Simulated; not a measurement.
## Single-point calculation of LiZn

The run: single-point calculation of LiZn (Fd-3m, 4 atoms in the cell). Method and program: DFT r2SCAN, scalar-relativistic, plane waves, PAW, no spin polarisation.

The structure derives from an entry of the Crystallography Open Database. It belongs to a series of runs on one base structure; here: the database's cell and atoms. Figures and captions count atoms from 1; the log counts them from 0 in places.

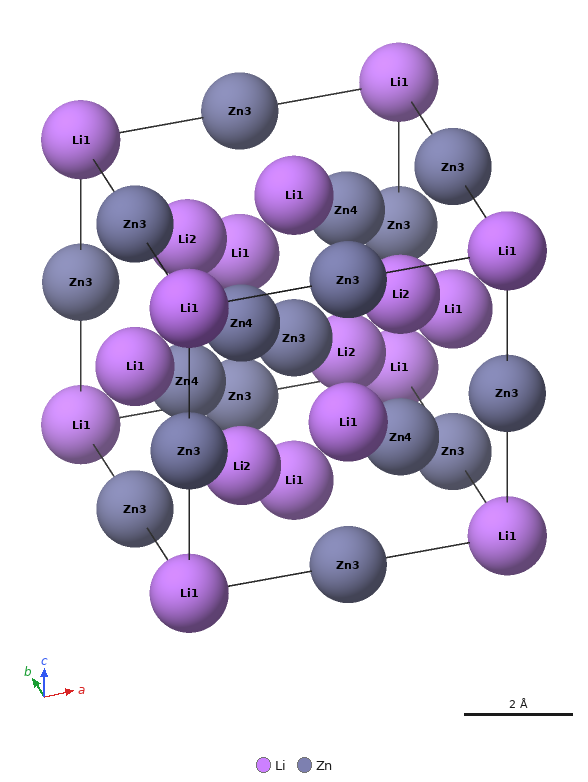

The structure as given in the input (spheres-only view of the cell 4 times as large as that of the calculation, set on its symmetry axes, seen at an oblique angle; atoms are numbered from 1 in the order of the input). An atom can appear more than once, as a periodic image.

Key numbers:

- outcome: converged
- space group (tolerance 0.01 Å): Fd-3m (227)
- electrons treated: 30
- free energy: −7062.4101 eV
- Fermi energy: 6.124 eV
- gap on the k-point mesh: none (metallic)
- pressure: −2.75 GPa
- largest force (length of the vector): under 0.001 eV/Å
- hardware: 1 thread of Arm Neoverse N1, 24 GiB of memory available, shared host
- wall time: 34 s
- peak memory: 0.57 GiB

The input:
```yaml
crystal:
  lattice:
    - [0.0, 3.117, 3.117]
    - [3.117, 0.0, 3.117]
    - [3.117, 3.117, 0.0]
  atoms:
    - { symbol: Li, position: [0.0, 0.0, 0.0] }
    - { symbol: Li, position: [0.25, 0.25, 0.25] }
    - { symbol: Zn, position: [0.5, 0.5, 0.5] }
    - { symbol: Zn, position: [0.75, 0.75, 0.75] }
basis:
  ecutwfc: 500
kpoints:
  mp_grid: { grid: [12, 12, 12] }
hamiltonian:
  xc: r2scan
scf:
  occupations: { method: gaussian, width: 0.1 }
output:
  forces: true
  stress: true
  eigenvalues: true
  populations: true
  write_density: true
  write_potential: true
  elf: true
  volumetric_format: npy
```

Launch command:
```bash
dft run input.yaml --threads 1 --pin off --max-ram 2560MiB --backend cpu --events-out ev --progress --plain --runs-dir out
```

The program's output:
```
Engine: dft, aarch64-unknown-linux-gnu
Pseudopotentials: kind: paw
Pseudopotential: Li, paw, valence charge 3, recommended cutoff 500 eV (meta_gga), Li.paw
Pseudopotential: Zn, paw, valence charge 12, recommended cutoff 500 eV (meta_gga), Zn.paw
Functional definition: r2SCAN
  parameter k0 = 0.174
  parameter k1 = 0.065
  parameter a1 = 4.9479
  exchange = r2scan_x(k0 = k0, k1 = k1, a1 = a1)
  correlation = r2scan_c
Crystal: 4 atoms, lattice volume = 60.568 Å³
Basis set: ecut = 500 eV, 1471 PW (Γ), exchange–correlation on 144×144×144 points (64 copies of the dense FFT grid, shifted against one another)
Bands: 19, of which v1, the nominal top of the filled ones, is band 15 counted from 1 (14 counted from 0)
Symmetry: 48 space group operations
Space group: Fd-3m (ITA 227), of the structure as read, at distance tolerance 3.9e-5 Å
k-points: 72 of 1728
Non-local potential: Li, projectors of the file, l = 0: 3, l = 1: 2, l = 2: 1
Non-local potential: Zn, projectors of the file, l = 0: 2, l = 1: 2, l = 2: 3, l = 3: 1
PAW form: soft (Blöchl's): semilocal exchange-correlation on the pseudo side does not see the compensation charge
PAW frozen core: Zn, regenerated for the run's functional (the file was generated under x = pbe(κ = 0.804, μ = 0.2195149727645171), c = pbe(β = 0.06672455060314922))
PAW one-centre angular grid: Li, 302 points (default); XC on 327 of its mesh's 2665 points in the sphere
PAW one-centre angular grid: Zn, 590 points (default); XC on 261 of its mesh's 2673 points in the sphere
Initial density: superposition of atomic densities (neutral atoms: chi_scale 0, normalization atom), corrected by the library's trained network
Initial wavefunctions: pseudopotential atomic-orbital guess
Functional: x = r2scan, c = r2scan; τ floored in thin density (d = 2e-4 eV/Å³)
SCF iter   1: F=—  HF=-7062.414428 eV  |F-HF|=—  |Δ(HF+E_count)|=         —  Δρ=1.63e-2  dr2=9.46e-2  dr2_τ=3.11e-3  ethr=1.77e-3  ⟨swp⟩=5.6  Hψ=6564  notcnv=0
preconditioner: auto → Kerker (q_TF=auto, 2.427 Å⁻¹)  [metal: Δε(μ)=0.037 eV  Ē_g=10.544 eV  σ=0.100 eV  W_gap=0.20  n_scr=14 (ndim 8)  ℏωp=24.3 eV  f_vac=0.000  D(μ)=1.46/eV (n_scr^D=14)]
SCF iter   2: F=—  HF=-7062.415549 eV  |F-HF|=—  |Δ(HF+E_count)|=   1.12e-3  Δρ=2.08e-3  dr2=3.12e-3  dr2_τ=3.96e-4  ethr=3.15e-4  ⟨swp⟩=2.0  Hψ=3146  notcnv=0  defer=23
SCF iter   3: F=—  HF=-7062.411245 eV  |F-HF|=—  |Δ(HF+E_count)|=   4.30e-3  Δρ=2.82e-3  dr2=5.81e-3  dr2_τ=1.43e-5  ethr=1.04e-5  ⟨swp⟩=2.0  Hψ=2484  notcnv=0  defer=23
SCF iter   4: F=—  HF=-7062.410072 eV  |F-HF|=—  |Δ(HF+E_count)|=   1.17e-3  Δρ=7.38e-4  dr2=8.71e-4  dr2_τ=3.59e-6  ethr=1.04e-5  ⟨swp⟩=2.0  Hψ=2210  notcnv=0  defer=23
SCF iter   5: F=—  HF=-7062.410094 eV  |F-HF|=—  |Δ(HF+E_count)|=   2.16e-5  Δρ=2.85e-4  dr2=1.28e-4  dr2_τ=2.87e-7  ethr=2.90e-6  ⟨swp⟩=2.5  Hψ=2249  notcnv=0  defer=23
SCF iter   6: F=—  HF=-7062.410121 eV  |F-HF|=—  |Δ(HF+E_count)|=   2.70e-5  Δρ=1.38e-4  dr2=1.49e-5  dr2_τ=4.91e-8  ethr=4.25e-7  ⟨swp⟩=2.9  Hψ=2477  notcnv=0  defer=23
SCF iter   7: F=—  HF=-7062.410128 eV  |F-HF|=—  |Δ(HF+E_count)|=   7.94e-6  Δρ=1.41e-5  dr2=2.02e-7  dr2_τ=2.51e-9  ethr=4.98e-8  ⟨swp⟩=2.3  Hψ=2374  notcnv=0  defer=23
SCF iter   8: F=-7062.410129 eV  HF=-7062.410129 eV  |F-HF|=5.34e-9  |Δ(HF+E_count)|=   1.51e-7  Δρ=4.17e-6  dr2=1.17e-8  dr2_τ=5.92e-11  ethr=3.33e-10  ⟨swp⟩=9.5  Hψ=9600  notcnv=0
SCF 1 converged in 8 iterations: F = -7062.410129 eV  dr2 = 1.17e-8
  greatest PAW one-centre occupation: 0.999 electrons in one spin orbital (limit 2), on the Li atom at site 1 (counted from 0), in its partial waves of l = 0
```

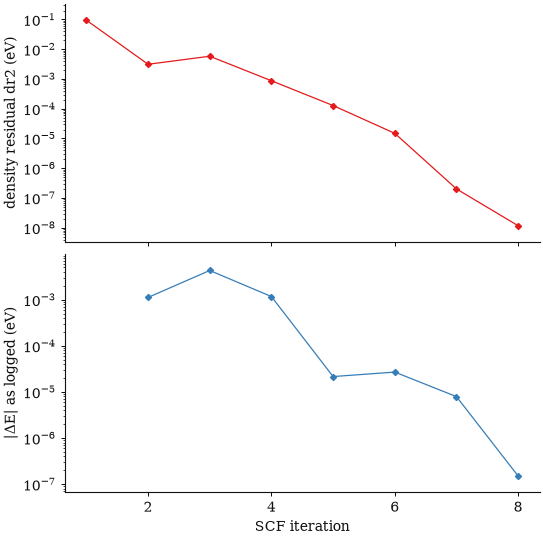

Convergence of the self-consistent field: density residual dr2 and size of the energy change against the SCF iteration. The residual falls almost steadily, with no more than small rises.

```
SCF converged after 8 iterations
Free energy (F): -7062.410129 eV
Harris-Foulkes:  -7062.410129 eV  (|F-HF|=5.34e-9)
Internal energy: -7062.402716 eV  (E = F + TS)
E sigma→0 (E₀):  -7062.406422 eV
Entropy (-TS):   -0.007413 eV (-1.853 meV/atom)
Fermi energy:    6.123765 eV
--- Per-component energies (eV) ---
  E_band       = -170.445861
  E_kinetic    = 304.148819
  E_local      = -3939.307769  (includes V_loc(G=0)·N_el)
  E_nonlocal   = 1158.265056
  E_hartree    = 1636.316440
  E_xc         = -269.269468
  E_vxc        = -138.850775  (∫ρ·V_xc dr)
  E_paw        = -3733.849657  (= ΣΔE_a)
  E_vpaw       = -835.953335  (= ΣTr[D̂ρ^β])
  E_aug_tail   = -0.000308  (compensation charges beyond the density's cutoff)
  E_vtau       = 8.613618  (kinetic-family band-sum trace: ∫τ·v_τ [+ j·A + Jᵃ·Aᵃ] dr)
  E_ewald      = -2218.340591
  E_core_change = -0.365237  (= ΣΔE_core)
  E_smearing   = -0.007413  (= −TS)
  E_closure    = -0.000000  (closes the sum)
  Σ components = -7062.410129   (vs F -7062.410129, Δ=0.00e0)
--- Forces (eV/Å), atoms counted from 1 ---
  atom   1  Li     0.00000000     0.00000000     0.00000000
  atom   2  Li     0.00000000    -0.00000000     0.00000000
  atom   3  Zn    -0.00000000     0.00000000     0.00000000
  atom   4  Zn    -0.00000000     0.00000000     0.00000000
  max |Σ_I F_I| component: 6.92e-17 eV/Å
--- Stress (GPa, compression-positive) ---
       -2.748258      -0.000000       0.000000
       -0.000000      -2.748258       0.000000
        0.000000       0.000000      -2.748258
  P = ⅓ Tr σ = -2.7483 GPa (-27.483 kbar)
--- Band table (eV; the first three rows and the last of 72) ---
  k-point 0: bands = ["-41.5031", "-41.4565", "-1.8493", "-1.3530", "-1.3530", "-1.3530", "-1.3447", "-1.3447", "-0.9651", "-0.9651", "-0.9651", "-0.7763", "-0.7763", "9.6636", "9.6636", "9.6636", "9.8404", "9.8404", "9.8404"]
  k-point 1: bands = ["-41.5025", "-41.4571", "-1.7853", "-1.3789", "-1.3789", "-1.3504", "-1.3134", "-1.3134", "-0.9667", "-0.9667", "-0.9596", "-0.7757", "-0.7757", "8.1536", "9.1019", "9.1019", "10.5131", "10.5131", "10.5332"]
  k-point 2: bands = ["-41.5007", "-41.4587", "-1.6119", "-1.3976", "-1.3976", "-1.3422", "-1.2824", "-1.2824", "-0.9678", "-0.9678", "-0.9249", "-0.7751", "-0.7751", "6.5527", "8.6032", "8.6032", "10.4141", "11.0462", "11.0462"]
  k-point 71: bands = ["-41.4795", "-41.4795", "-1.4438", "-1.4438", "-1.2575", "-1.2575", "-1.1100", "-1.1100", "-1.0376", "-1.0376", "-0.7262", "-0.7262", "2.0012", "2.0012", "4.5511", "4.5511", "11.2729", "11.2729", "12.7878"]
--- Löwdin populations: 4 sites ---
  site symbol       q [e]
     0     Li      2.9281
     1     Li      2.9281
     2     Zn     11.4023
     3     Zn     11.4023
  spilling = 0.044640 (of n_electrons = 30.000000)
```

File populations.tsv:
```
# site	symbol	l	j	q
# orbitals = lowdin
# n_electrons = 30.000000
# spilling = 0.044640
0	Li	0_1S	-	1.973964
0	Li	0_2S	-	0.954127
1	Li	0_1S	-	1.973964
1	Li	0_2S	-	0.954127
2	Zn	0_4S	-	1.425079
2	Zn	2_3D	-	9.977235
3	Zn	0_4S	-	1.425079
3	Zn	2_3D	-	9.977235
```

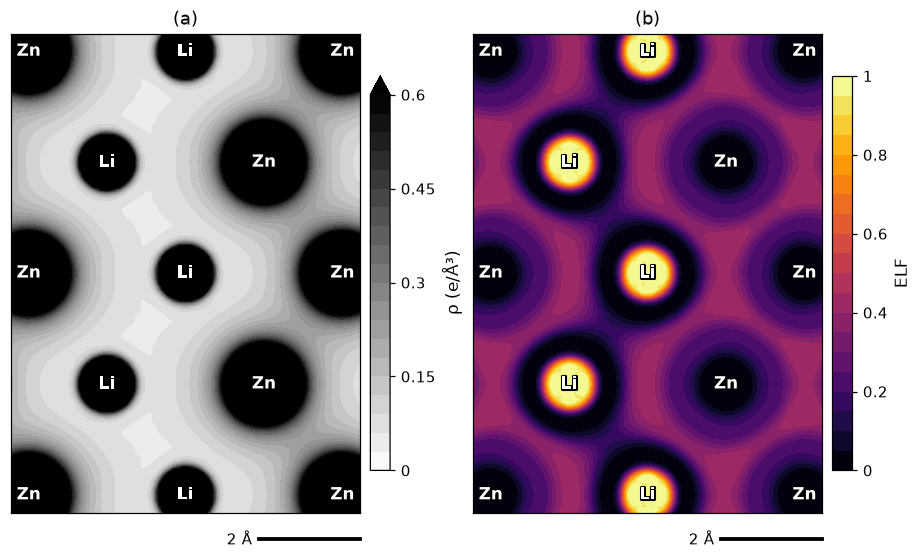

(a) valence pseudo-density; (b) electron localisation function on the (101) plane of the conventional cell. The section cuts through Li and Zn sites. Li–Li (2.70 Å): ρ is about 0.06 e/Å³ halfway; the ELF is about 0.15 at the midpoint (no localised pair between them). Li–Zn (2.70 Å): the density is about 0.14 e/Å³ at the midpoint; the ELF is about 0.35 at the midpoint (no localised pair between them). Zn–Zn (2.70 Å): ρ at the midpoint is about 0.23 e/Å³; the ELF is about 0.40 at the midpoint; no localised pair between them. Away from the nuclei the density in this plane falls to 0.06 e/Å³ at its lowest. The strong features right at Li lie inside the PAW spheres (semicore, d or f shells) and say nothing about bonding. In a PAW calculation such maps are meaningful between the atoms, not at the nuclei.

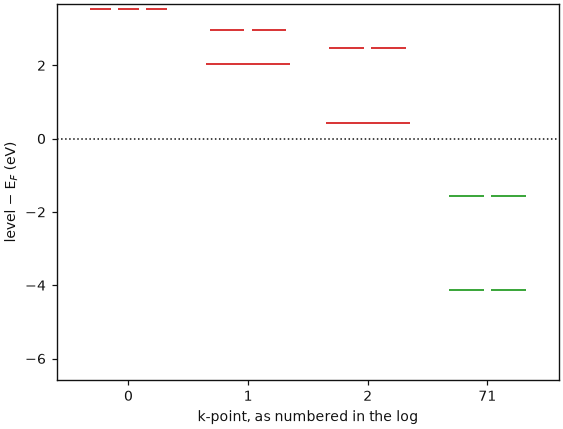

Kohn–Sham levels near the Fermi level (dotted) at the few k-points that the log prints; levels within 0.02 eV of each other stand side by side. The system is metallic on the full mesh.
